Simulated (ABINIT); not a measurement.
# Bands of AgCl along high-symmetry lines

AgCl, cubic, space group Pm3̄m (No. 221), with a = 3.434 Å. These bands were computed with LDA in ABINIT (a plane-wave cutoff of 1061 eV). Dots are the computed points. Zero is the top of the valence band.

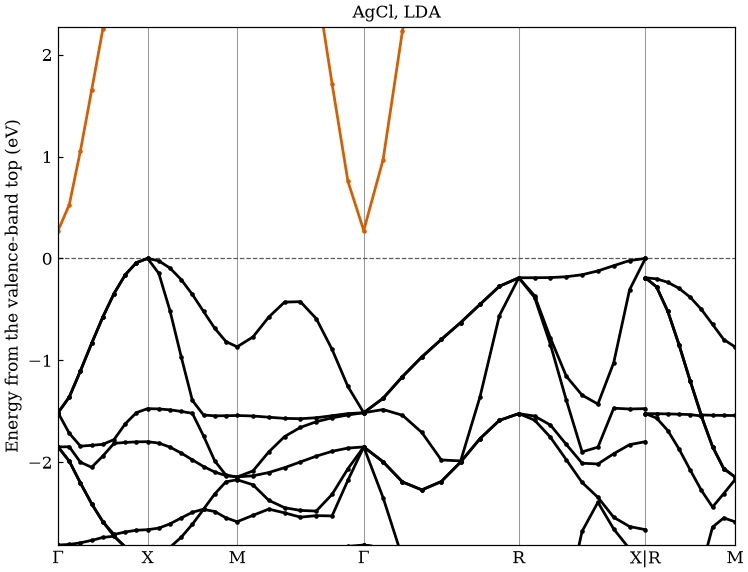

**Where on the path is the highest filled state?** At X.

**Where is the bottom of the conduction band?** At Γ.

**Is the gap on this path direct, and how large is it?** Indirect, 0.27 eV; the smallest vertical gap is 1.79 eV.

Gaps from LDA tend to fall short of measured ones, often by a third or more. Spin–orbit coupling isn't included. This is not the usual form of AgCl, which has the space group Fm3̄m.

Wall times in the study that this comes from, which may hold more runs than are used here (ABINIT, LDA, AgCl, 2 atoms, cutoff 39 Ha), all on 4 MPI ranks of Intel Xeon 6975P-C (Granite Rapids), shared host:

| run | k-mesh | wall time |
| --- | --- | --- |
| SCF | 6×6×6 | 7.7 s |
| bands | – | 8.9 s |

Each time is that of one step. Some steps read the files of earlier runs, which need not all be listed here.
